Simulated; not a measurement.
Li$_{3}$Sb (4 atoms in the cell), run with an electronic-structure code.

```
crystal:
  lattice:
    - [0.0, 3.2392383828, 3.2392383828]
    - [3.2392383828, 0.0, 3.2392383828]
    - [3.2392383828, 3.2392383828, 0.0]
  atoms:
    - { symbol: Li, position: [0.25, 0.25, 0.25] }
    - { symbol: Li, position: [0.75, 0.75, 0.75] }
    - { symbol: Li, position: [0.5, 0.5, 0.5] }
    - { symbol: Sb, position: [0.0, 0.0, 0.0] }
basis:
  ecutwfc: 500
kpoints:
  mp_grid: { grid: [8, 8, 8] }
hamiltonian:
  xc: r2scan
scf:
  occupations: { method: fermi_dirac, width: 1.0 }
  max_iter: 60
output:
  forces: true
  eigenvalues: true
  stress: true
```

Run as:
```bash
dft run input.yaml --threads 1 --pin off --max-ram 2560MiB --backend cpu --events-out ev --progress --plain --runs-dir out
```

What does the convergence history look like?

Converged, in 8 iterations. The residual falls at every step. The input holds a fault (a smearing of electronvolts). The SCF closed all the same, which doesn't make the results meaningful for the real system.

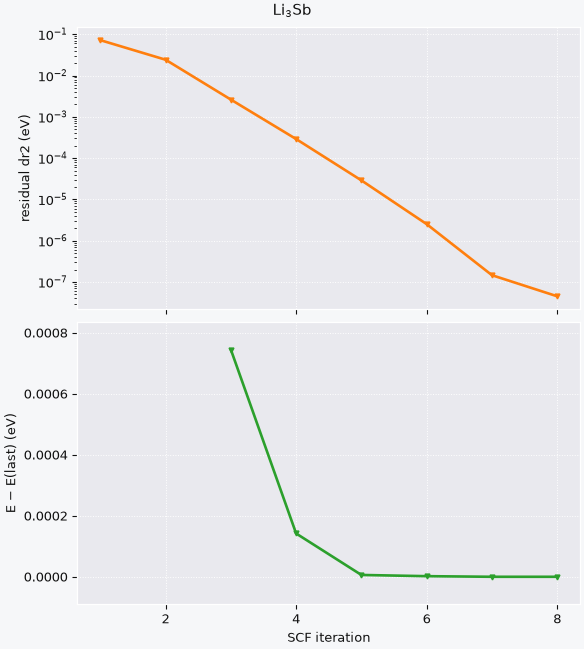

SCF iterations of a calculation: density residual dr2, Harris–Foulkes energy less its last value. The starting density is a sum of atomic densities corrected by a trained network. The first two energies lie far off the scale and aren't drawn.

Timing: the run behind this (4 atoms in its input) needed 6.6 s of wall time on one thread of Arm Neoverse V2, with a peak memory of 0.54 GiB. The host was shared, so the time is rough. The program was a development build.
